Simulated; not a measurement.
**C3H3BrS: a spread of methods and bases**

Aim: run C3H3BrS under a spread of inputs, and see what each costs and gives.

Program: an electronic-structure code, Gaussian basis. Level of theory: the settings change from run to run. These are calculated values, not measurements.

## 1. The relaxed structure

The structure was relaxed beforehand with PBE0-D4 in a triple-zeta def2 set.

8 atoms, charge 0, spin multiplicity 1.

Atoms are counted from 1 here; the program's logs count them from 0.

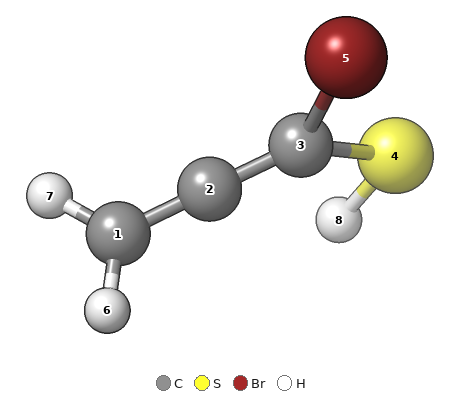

The geometry (carbon grey, sulfur yellow, bromine red, hydrogen white); atoms are numbered from 1 in the order of the file.

## 2. PBEsol/x2c-TZVPPall

This run has a grid of angular degree 11, a point charge of 1.00 e beside it, D4 dispersion.

The input, in.yaml:

```yaml
crystal:
  periodic: [false, false, false]
  atoms:
    - {symbol: C, position_ang: [0.455297, 1.318316, 0.780849]}
    - {symbol: C, position_ang: [0.107415, 0.368728, -0.036414]}
    - {symbol: C, position_ang: [-0.240394, -0.587749, -0.839181]}
    - {symbol: S, position_ang: [-0.630797, -2.249015, -0.423815]}
    - {symbol: Br, position_ang: [-0.377899, -0.274142, -2.704211]}
    - {symbol: H, position_ang: [1.498013, 1.497775, 1.029229]}
    - {symbol: H, position_ang: [-0.284039, 1.969382, 1.239810]}
    - {symbol: H, position_ang: [-0.435497, -2.100396, 0.897934]}
basis:
  gaussian: {orbitals: x2c-TZVPPall, final_grid: {core_spheres: 5, valence_spheres: 4, degree: 11}, point_charges: [{charge: 1.00, position_ang: [6.481, 0.857, -0.272]}]}
hamiltonian: {xc: {name: PBEsol}, dispersion: d4}
output: {forces: true}
```

Started as:

```console
$ dft run in.yaml --threads 4 --pin off --events-out ev --progress --plain --max-ram 10444MiB
```

The log of the run:

```text
Functional definition: PBEsol
  name "PBEsol"
  cite "Perdew et al., Phys. Rev. Lett. 100, 136406 (2008) doi:10.1103/PhysRevLett.100.136406"
  cite "Perdew, Burke & Ernzerhof, Phys. Rev. Lett. 77, 3865 (1996) doi:10.1103/PhysRevLett.77.3865"
  parent pbesol
  exchange = pbesol_x
  correlation = pbesol_c
1387 factors; their error is unknown
mean field evaluation 1: about -84830.6904 eV, gradient 8.5e1 eV
mean field evaluation 2: about -84660.2547 eV, gradient 2.2e2 eV
mean field evaluation 4: about -84841.4792 eV, gradient 5.6e1 eV
mean field evaluation 8: about -84849.2198 eV, gradient 3.9e-1 eV
mean field evaluation 16: about -84849.2647 eV, gradient 6.8e-3 eV
mean field -84849.26473725 eV, -3118.1529661968 hartree, gradient 5.7e-5 eV, S^2 0.000000; 0 other end points of the search recorded, 0 dependent functions left out
the calculation of the forces begins
reference -84849.26477118 eV, -3118.1529674437 hartree; 36, 36 occupied and 189, 189 virtual orbitals, 1387 factors
Total energy: -84849.34166757 eV, -3118.1557933338 hartree
Relativity: scalar
Atom 0 at     0.455297     1.318316     0.780849 Å, force    -0.003786     0.196597     0.147233 eV/Å
Atom 1 at     0.107415     0.368728    -0.036414 Å, force     0.090855     0.113945     0.022570 eV/Å
Atom 2 at    -0.240394    -0.587749    -0.839181 Å, force    -0.157960    -0.563647    -0.267120 eV/Å
Atom 3 at    -0.630797    -2.249015    -0.423815 Å, force    -0.075289    -0.152269    -0.425486 eV/Å
Atom 4 at    -0.377899    -0.274142    -2.704211 Å, force    -0.009547    -0.012811    -0.062131 eV/Å
Atom 5 at     1.498013     1.497775     1.029229 Å, force     0.376111     0.077760     0.124130 eV/Å
Atom 6 at    -0.284039     1.969382     1.239810 Å, force    -0.249152     0.232453     0.173255 eV/Å
Atom 7 at    -0.435497    -2.100396     0.897934 Å, force     0.038703     0.117434     0.307412 eV/Å
Dipole moment:    -0.086165     0.042626     0.328305 e Å
```

Wall time 1.8 s (4 threads of Arm Neoverse V2, shared host); peak memory 0.29 GiB.

Largest force 0.643 eV/Å, dipole 1.64 D.

## 3. HSE06/aug-cc-pVDZ

Options: atoms shaken by 0.03 Å, D3(BJ) dispersion.

The input, in.yaml:

```yaml
crystal:
  periodic: [false, false, false]
  atoms:
    - {symbol: C, position_ang: [0.498556, 1.283925, 0.741659]}
    - {symbol: C, position_ang: [0.074691, 0.334843, -0.053030]}
    - {symbol: C, position_ang: [-0.250246, -0.550889, -0.820701]}
    - {symbol: S, position_ang: [-0.665565, -2.287143, -0.405406]}
    - {symbol: Br, position_ang: [-0.358019, -0.251758, -2.661052]}
    - {symbol: H, position_ang: [1.510731, 1.503070, 1.058921]}
    - {symbol: H, position_ang: [-0.309284, 1.980267, 1.242436]}
    - {symbol: H, position_ang: [-0.454738, -2.102879, 0.890134]}
basis:
  gaussian: {orbitals: aug-cc-pVDZ}
hamiltonian: {xc: {name: HSE06}, dispersion: d3bj}
output: {forces: true}
```

Launched as before.

The log of the run:

```text
Functional definition: HSE06
  name "HSE06"
  cite "Heyd, Scuseria & Ernzerhof, J. Chem. Phys. 118, 8207 (2003) doi:10.1063/1.1564060"
  cite "Krukau, Vydrov, Izmaylov & Scuseria, J. Chem. Phys. 125, 224106 (2006) doi:10.1063/1.2404663"
  cite "Heyd & Scuseria, J. Chem. Phys. 120, 7274 (2004) doi:10.1063/1.1668634"
  cite "Ernzerhof & Perdew, J. Chem. Phys. 109, 3313 (1998) doi:10.1063/1.476928"
  cite "Perdew, Burke & Ernzerhof, Phys. Rev. Lett. 77, 3865 (1996) doi:10.1103/PhysRevLett.77.3865"
  parent pbe
  parameter a = 0.25
  parameter omega = 0.11/bohr
  # The whole range is PBE's own exchange, as in plane waves. The composition of these papers is wPBEh.
  exchange = pbe_x - a*pbe_x_sr(omega) + a*exact_x_sr(omega)
  correlation = pbe_c
1643 factors; integrals over basis functions are off by at most 1.0e-3 eV
208 factors; integrals over basis functions are off by at most 1.3e-6 eV
mean field evaluation 1: about -84010.9900 eV, gradient 6.5e1 eV
mean field evaluation 2: about -83974.1248 eV, gradient 1.2e2 eV
mean field evaluation 4: about -84022.3346 eV, gradient 1.4e1 eV
mean field evaluation 8: about -84022.8264 eV, gradient 7.9e-1 eV
mean field evaluation 16: about -84022.8282 eV, gradient 1.8e-4 eV
mean field -84022.82815577 eV, -3087.7819820060 hartree, gradient 4.7e-5 eV, S^2 0.000000; 0 other end points of the search recorded, 0 dependent functions left out
the calculation of the forces begins
reference -84022.82823877 eV, -3087.7819850562 hartree; 36, 36 occupied and 123, 123 virtual orbitals, 1643 factors
Total energy: -84022.99205829 eV, -3087.7880053127 hartree
Atom 0 at     0.498556     1.283925     0.741659 Å, force    -2.368054     1.620822     1.376821 eV/Å
Atom 1 at     0.074691     0.334843    -0.053030 Å, force     2.578754     5.346983     4.757764 eV/Å
Atom 2 at    -0.250246    -0.550889    -0.820701 Å, force    -2.208468    -6.384100    -4.027815 eV/Å
Atom 3 at    -0.665565    -2.287143    -0.405406 Å, force     0.083008     0.834797    -0.889013 eV/Å
Atom 4 at    -0.358019    -0.251758    -2.661052 Å, force    -0.095336     0.094547    -0.894012 eV/Å
Atom 5 at     1.510731     1.503070     1.058921 Å, force     0.383801    -0.238778    -0.222180 eV/Å
Atom 6 at    -0.309284     1.980267     1.242436 Å, force     1.523576    -1.254692    -0.974472 eV/Å
Atom 7 at    -0.454738    -2.102879     0.890134 Å, force     0.102719    -0.019578     0.872906 eV/Å
Dipole moment:     0.118626     0.193478     0.418478 e Å
```

Wall time 4.5 s (4 threads of Arm Neoverse V2, shared host); peak memory 0.53 GiB.

Largest force 7.865 eV/Å, dipole 2.29 D.

## 4. wPBEh/def2-TZVP

Set apart from the defaults: atoms shaken by 0.15 Å, the search for lower states set to full.

The input, in.yaml:

```yaml
crystal:
  periodic: [false, false, false]
  atoms:
    - {symbol: C, position_ang: [0.476536, 1.386580, 0.741162]}
    - {symbol: C, position_ang: [0.154582, 0.288134, 0.092502]}
    - {symbol: C, position_ang: [-0.228706, -0.502246, -0.846042]}
    - {symbol: S, position_ang: [-0.818010, -2.210527, -0.353256]}
    - {symbol: Br, position_ang: [-0.136184, -0.266241, -2.811208]}
    - {symbol: H, position_ang: [1.657064, 1.403942, 1.241536]}
    - {symbol: H, position_ang: [-0.125564, 2.003782, 0.956480]}
    - {symbol: H, position_ang: [-0.301639, -2.081517, 0.797684]}
basis:
  gaussian: {orbitals: def2-TZVP}
hamiltonian: {xc: {name: wPBEh}}
scf: {lower_state_search: full}
output: {forces: true}
```

Same command.

The log of the run:

```text
Functional definition: wPBEh
  name "wPBEh"
  cite "Heyd, Scuseria & Ernzerhof, J. Chem. Phys. 118, 8207 (2003) doi:10.1063/1.1564060"
  cite "Krukau, Vydrov, Izmaylov & Scuseria, J. Chem. Phys. 125, 224106 (2006) doi:10.1063/1.2404663"
  cite "Heyd & Scuseria, J. Chem. Phys. 120, 7274 (2004) doi:10.1063/1.1668634"
  cite "Ernzerhof & Perdew, J. Chem. Phys. 109, 3313 (1998) doi:10.1063/1.476928"
  cite "Perdew, Burke & Ernzerhof, Phys. Rev. Lett. 77, 3865 (1996) doi:10.1103/PhysRevLett.77.3865"
  parent pbe
  parameter a = 0.25
  parameter omega = 0.11/bohr
  exchange = wpbe_x - a*pbe_x_sr(omega) + a*exact_x_sr(omega)
  correlation = pbe_c
1356 factors; their error is unknown
83 factors; integrals over basis functions are off by at most 8.8e-7 eV
mean field evaluation 1: about -84013.2845 eV, gradient 6.1e1 eV
mean field evaluation 2: about -83983.9493 eV, gradient 1.1e2 eV
mean field evaluation 4: about -84022.1543 eV, gradient 2.0e1 eV
mean field evaluation 8: about -84023.1318 eV, gradient 1.2e-1 eV
mean field evaluation 16: about -84023.5972 eV, gradient 5.2e-3 eV
mean field -84023.59718375 eV, -3087.8102432630 hartree, gradient 3.4e-5 eV, S^2 0.000000; 0 other end points of the search recorded, 0 dependent functions left out
the calculation of the forces begins
reference -84023.59722253 eV, -3087.8102446882 hartree; 36, 36 occupied and 160, 160 virtual orbitals, 1356 factors
Total energy: -84023.59722253 eV, -3087.8102446882 hartree
Atom 0 at     0.476536     1.386580     0.741162 Å, force    11.660809    -9.981526    -1.347575 eV/Å
Atom 1 at     0.154582     0.288134     0.092502 Å, force     0.355996     2.237579    -0.950587 eV/Å
Atom 2 at    -0.228706    -0.502246    -0.846042 Å, force    -0.672427    -2.729652    -0.462891 eV/Å
Atom 3 at    -0.818010    -2.210527    -0.353256 Å, force    -0.537889     1.247887    -2.820657 eV/Å
Atom 4 at    -0.136184    -0.266241    -2.811208 Å, force     0.019911     0.017141     1.711911 eV/Å
Atom 5 at     1.657064     1.403942     1.241536 Å, force    -3.610091     0.296141    -1.496086 eV/Å
Atom 6 at    -0.125564     2.003782     0.956480 Å, force    -8.125381     8.846601     3.160452 eV/Å
Atom 7 at    -0.301639    -2.081517     0.797684 Å, force     0.909073     0.065828     2.205433 eV/Å
Dipole moment:     0.140528     0.224070     0.390507 e Å
```

Wall time 4.3 s (4 threads of Arm Neoverse V2, shared host); peak memory 0.6 GiB.

Largest force 15.408 eV/Å, dipole 2.27 D.

## 5. wB97X/cc-pVDZ

This run has relativity set to scalar.

The input, in.yaml:

```yaml
crystal:
  periodic: [false, false, false]
  atoms:
    - {symbol: C, position_ang: [0.455297, 1.318316, 0.780849]}
    - {symbol: C, position_ang: [0.107415, 0.368728, -0.036414]}
    - {symbol: C, position_ang: [-0.240394, -0.587749, -0.839181]}
    - {symbol: S, position_ang: [-0.630797, -2.249015, -0.423815]}
    - {symbol: Br, position_ang: [-0.377899, -0.274142, -2.704211]}
    - {symbol: H, position_ang: [1.498013, 1.497775, 1.029229]}
    - {symbol: H, position_ang: [-0.284039, 1.969382, 1.239810]}
    - {symbol: H, position_ang: [-0.435497, -2.100396, 0.897934]}
basis:
  gaussian: {orbitals: cc-pVDZ}
hamiltonian: {xc: {name: wB97X}, pseudopotentials: {relativity: scalar}}
```

Launched as before.

The log of the run:

```text
Functional definition: wB97X
  name "wB97X"
  cite "Chai & Head-Gordon, J. Chem. Phys. 128, 084106 (2008) doi:10.1063/1.2834918"
  cite "Becke, J. Chem. Phys. 107, 8554 (1997) doi:10.1063/1.475007"
  parameter omega = 0.3/bohr
  parameter cx = 0.157706
  parameter cx1 = 0.726479
  parameter cx2 = 1.04760
  parameter cx3 = -5.70635
  parameter cx4 = 13.2794
  parameter css1 = -4.33879
  parameter css2 = 18.2308
  parameter css3 = -31.7430
  parameter css4 = 17.2901
  parameter cos1 = 2.37031
  parameter cos2 = -11.3995
  parameter cos3 = 6.58405
  parameter cos4 = -3.78132
  # The coefficients of nought are those of the uniform gas.
  exchange = spin_sum(e_x_unif_sr(omega)*poly(b97_u_x, 1 - cx, cx1, cx2, cx3, cx4)) + cx*exact_x_sr(omega)
      + exact_x_lr(omega)
  correlation = spin_sum(e_c_pw_same_spin*poly(b97_u_same, 1, css1, css2, css3, css4))
      + integral(e_c_pw_opposite_spin*poly(b97_u_opposite, 1, cos1, cos2, cos3, cos4))
1036 factors; integrals over basis functions are off by at most 9.4e-4 eV
277 factors; integrals over basis functions are off by at most 6.5e-6 eV
mean field evaluation 1: about -84734.6159 eV, gradient 2.7e1 eV
mean field evaluation 2: about -84735.3804 eV, gradient 2.4e1 eV
mean field evaluation 4: about -84736.7325 eV, gradient 1.8e0 eV
mean field evaluation 8: about -84736.8213 eV, gradient 1.3e-1 eV
mean field evaluation 16: about -84736.8214 eV, gradient 1.0e-4 eV
mean field -84736.82143093 eV, -3114.0207509063 hartree, gradient 2.8e-5 eV, S^2 0.000000; 0 other end points of the search recorded, 0 dependent functions left out
reference -84736.82140432 eV, -3114.0207499282 hartree; 36, 36 occupied and 66, 66 virtual orbitals, 1036 factors
Total energy: -84736.82140432 eV, -3114.0207499282 hartree
Relativity: scalar
```

Run time: 3.4 s. Hardware: 4 threads of Arm Neoverse V2, shared host; peak memory 0.3 GiB.

## 6. PBE/def2-SVPD

This run has high accuracy.

Edit in.yaml of step 5 so:

```diff
@@ -12,3 +12,5 @@
 basis:
-  gaussian: {orbitals: cc-pVDZ}
-hamiltonian: {xc: {name: wB97X}, pseudopotentials: {relativity: scalar}}
+  gaussian: {orbitals: def2-SVPD}
+hamiltonian: {xc: {name: PBE}}
+accuracy: high
+output: {forces: true}
```

Launched as before.

The log of the run:

```text
Functional definition: PBE
  name "PBE"
  cite "Perdew, Burke & Ernzerhof, Phys. Rev. Lett. 77, 3865 (1996) doi:10.1103/PhysRevLett.77.3865"
  parent pbe
  parameter kappa = 0.804
  parameter beta = 0.06672455060314922
  exchange = pbe_x(kappa = kappa, mu = beta*pi^2/3)
  correlation = pbe_c(beta = beta)
2925 factors; integrals over basis functions are off by at most 4.6e-9 eV
mean field evaluation 1: about -83996.6029 eV, gradient 6.0e1 eV
mean field evaluation 2: about -83942.0979 eV, gradient 1.3e2 eV
mean field evaluation 4: about -84004.4012 eV, gradient 2.9e1 eV
mean field evaluation 8: about -84006.5747 eV, gradient 2.3e-1 eV
mean field evaluation 16: about -84006.5731 eV, gradient 4.8e-5 eV
mean field -84006.57309460 eV, -3087.1846195260 hartree, gradient 1.4e-8 eV, S^2 0.000000; 0 other end points of the search recorded, 0 dependent functions left out
the calculation of the forces begins
reference -84006.57309915 eV, -3087.1846196935 hartree; 36, 36 occupied and 116, 116 virtual orbitals, 2925 factors
Total energy: -84006.57309915 eV, -3087.1846196935 hartree
Atom 0 at     0.455297     1.318316     0.780849 Å, force     0.148805     0.403857     0.356377 eV/Å
Atom 1 at     0.107415     0.368728    -0.036414 Å, force     0.039357     0.110388     0.083086 eV/Å
Atom 2 at    -0.240394    -0.587749    -0.839181 Å, force    -0.183921    -0.472404    -0.495610 eV/Å
Atom 3 at    -0.630797    -2.249015    -0.423815 Å, force    -0.210938    -0.633425    -0.367455 eV/Å
Atom 4 at    -0.377899    -0.274142    -2.704211 Å, force    -0.046273     0.061607    -0.530835 eV/Å
Atom 5 at     1.498013     1.497775     1.029229 Å, force     0.555845     0.130308     0.159786 eV/Å
Atom 6 at    -0.284039     1.969382     1.239810 Å, force    -0.371260     0.375601     0.269572 eV/Å
Atom 7 at    -0.435497    -2.100396     0.897934 Å, force     0.068384     0.024068     0.525079 eV/Å
Dipole moment:     0.088586     0.157642     0.396881 e Å
```

Run time: 6.5 s. Hardware: 4 threads of Arm Neoverse V2, shared host; peak memory 0.56 GiB.

Largest force 0.762 eV/Å, dipole 2.09 D.

## 7. RPBE/def2-SVP

Edit in.yaml of step 6 so:

```diff
@@ -12,5 +12,4 @@
 basis:
-  gaussian: {orbitals: def2-SVPD}
-hamiltonian: {xc: {name: PBE}}
-accuracy: high
+  gaussian: {orbitals: def2-SVP}
+hamiltonian: {xc: {name: RPBE}}
 output: {forces: true}
```

The command is unchanged.

The log of the run:

```text
Functional definition: RPBE
  name "RPBE"
  cite "Hammer, Hansen & Nørskov, Phys. Rev. B 59, 7413 (1999) doi:10.1103/PhysRevB.59.7413"
  cite "Perdew, Burke & Ernzerhof, Phys. Rev. Lett. 77, 3865 (1996) doi:10.1103/PhysRevLett.77.3865"
  parameter kappa = 0.804
  parameter beta = 0.06672455060314922
  exchange = rpbe_x(kappa = kappa, mu = beta*pi^2/3)
  correlation = pbe_c(beta = beta)
1198 factors; their error is unknown
mean field evaluation 1: about -84010.2790 eV, gradient 6.0e1 eV
mean field evaluation 2: about -83952.5314 eV, gradient 1.4e2 eV
mean field evaluation 4: about -84018.5373 eV, gradient 2.9e1 eV
mean field evaluation 8: about -84020.5822 eV, gradient 1.2e-1 eV
mean field evaluation 16: about -84020.4897 eV, gradient 1.3e-3 eV
mean field -84020.48970574 eV, -3087.6960455525 hartree, gradient 2.3e-5 eV, S^2 0.000000; 0 other end points of the search recorded, 0 dependent functions left out
the calculation of the forces begins
reference -84020.48973773 eV, -3087.6960467283 hartree; 36, 36 occupied and 71, 71 virtual orbitals, 1198 factors
Total energy: -84020.48973773 eV, -3087.6960467283 hartree
Atom 0 at     0.455297     1.318316     0.780849 Å, force     0.203935     0.556244     0.481561 eV/Å
Atom 1 at     0.107415     0.368728    -0.036414 Å, force     0.068254     0.200478     0.126546 eV/Å
Atom 2 at    -0.240394    -0.587749    -0.839181 Å, force    -0.248574    -0.661760    -0.619103 eV/Å
Atom 3 at    -0.630797    -2.249015    -0.423815 Å, force    -0.256510    -0.820875    -0.333457 eV/Å
Atom 4 at    -0.377899    -0.274142    -2.704211 Å, force    -0.057982     0.094377    -0.703276 eV/Å
Atom 5 at     1.498013     1.497775     1.029229 Å, force     0.649687     0.164813     0.197164 eV/Å
Atom 6 at    -0.284039     1.969382     1.239810 Å, force    -0.425561     0.449312     0.324457 eV/Å
Atom 7 at    -0.435497    -2.100396     0.897934 Å, force     0.066749     0.017410     0.526108 eV/Å
Dipole moment:     0.076372     0.117182     0.384108 e Å
```

Wall time 1.1 s (4 threads of Arm Neoverse V2, shared host).

Largest force 0.940 eV/Å, dipole 1.96 D.

## 8. revPBE/aug-cc-pVTZ

Options: charge -1, multiplicity 2, finite nuclei, a point charge of 0.50 e beside it, high accuracy.

Edit in.yaml of step 7 so:

```diff
@@ -12,4 +12,7 @@
 basis:
-  gaussian: {orbitals: def2-SVP}
-hamiltonian: {xc: {name: RPBE}}
+  gaussian: {orbitals: aug-cc-pVTZ, nuclear_model: gaussian, point_charges: [{charge: 0.50, position_ang: [5.137, -0.089, -0.801]}]}
+total_charge: -1
+magnetization: {spin_polarized: true, initial_magnetization: 1}
+hamiltonian: {xc: {name: revPBE}}
+accuracy: high
 output: {forces: true}
```

Launched as before.

The log of the run:

```text
Functional definition: revPBE
  name "revPBE"
  cite "Zhang & Yang, Phys. Rev. Lett. 80, 890 (1998) doi:10.1103/PhysRevLett.80.890"
  cite "Perdew, Burke & Ernzerhof, Phys. Rev. Lett. 77, 3865 (1996) doi:10.1103/PhysRevLett.77.3865"
  parameter kappa = 1.245
  parameter beta = 0.06672455060314922
  exchange = pbe_x(kappa = kappa, mu = beta*pi^2/3)
  correlation = pbe_c(beta = beta)
4641 factors; integrals over basis functions are off by at most 4.1e-9 eV
mean field evaluation 1: about -84015.3952 eV, gradient 6.0e1 eV
mean field evaluation 2: about -83692.2743 eV, gradient 1.5e2 eV
mean field evaluation 4: about -84030.5832 eV, gradient 2.9e1 eV
mean field evaluation 8: about -84035.3496 eV, gradient 1.7e0 eV
mean field evaluation 16: about -84035.1680 eV, gradient 1.2e-1 eV
mean field evaluation 32: about -84035.1523 eV, gradient 1.7e-8 eV
mean field evaluation 64: about -84035.1423 eV, gradient 2.3e-4 eV
mean field -84035.15232818 eV, -3088.2348869886 hartree, gradient 6.1e-8 eV, S^2 0.750161; 6 other end points of the search recorded, 0 dependent functions left out
the calculation of the forces begins
reference -84035.15233357 eV, -3088.2348871867 hartree; 37, 36 occupied and 279, 280 virtual orbitals, 4641 factors
Total energy: -84035.15233357 eV, -3088.2348871867 hartree
Atom 0 at     0.455297     1.318316     0.780849 Å, force     0.134989     0.643355     0.721854 eV/Å
Atom 1 at     0.107415     0.368728    -0.036414 Å, force     0.055422    -0.475722    -0.277410 eV/Å
Atom 2 at    -0.240394    -0.587749    -0.839181 Å, force     0.069947     0.164435     0.708623 eV/Å
Atom 3 at    -0.630797    -2.249015    -0.423815 Å, force    -0.188636    -0.701242    -0.207965 eV/Å
Atom 4 at    -0.377899    -0.274142    -2.704211 Å, force    -0.075430     0.129152    -1.310754 eV/Å
Atom 5 at     1.498013     1.497775     1.029229 Å, force     0.495848    -0.097940    -0.194153 eV/Å
Atom 6 at    -0.284039     1.969382     1.239810 Å, force    -0.142998     0.223306     0.080659 eV/Å
Atom 7 at    -0.435497    -2.100396     0.897934 Å, force     0.074322     0.005352     0.329305 eV/Å
Dipole moment:    -3.268948    -0.923393    -0.995129 e Å
```

Wall time 1.8 min (4 threads of Arm Neoverse V2, shared host); peak memory 3.3 GiB.

Largest force 1.319 eV/Å, ⟨S²⟩ 0.750.

[end of part 1 of 2]
